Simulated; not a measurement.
# K on the Cd site in CdS: how the atoms around it move

K on the Cd site in CdS, a crystal with space group P6₃mc: neutral, in a supercell of 72 atoms whose total spin moment was set to 1 μB. The atoms were relaxed with r²SCAN.

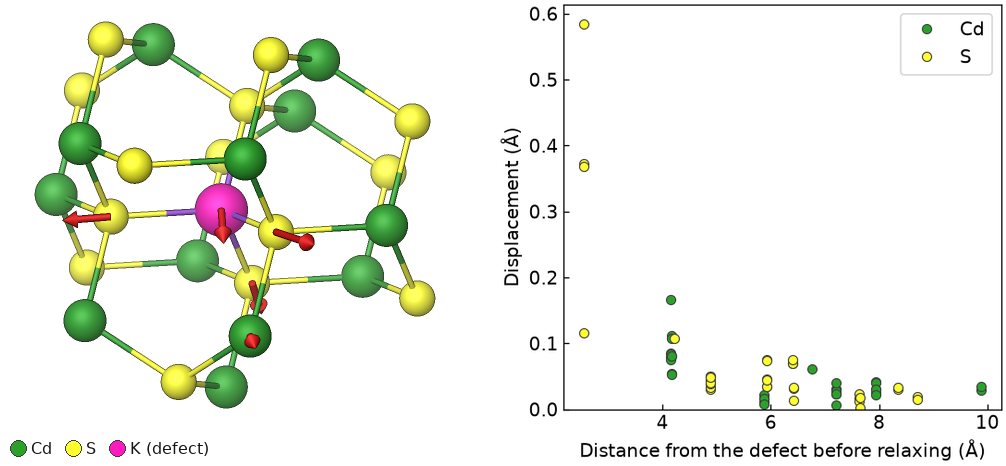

Left: the surroundings of the defect before relaxing, with arrows 3 times as long as the displacements. Right: how far each other atom moves.

The nearest neighbours of the K atom are four S. Their distance from it grows from 2.55 to 2.92 Å on average. They don't all do so alike: afterwards they lie between 2.90 and 2.96 Å away. K itself leaves the site's centre by 0.33 Å. The largest displacement of another atom is 0.58 Å; beyond 6.2 Å, half the shortest distance between a defect and its periodic image, no atom moves by more than 0.08 Å.

Run time: 26 s on 1 × NVIDIA H100 80GB HBM3 with 10 threads of AMD EPYC 7R13 (Zen 3), shared host (relaxation of atoms, r2SCAN, spin-polarised, KCd35S36, 72 atoms, k-mesh 1×1×1, cutoff 500 eV).
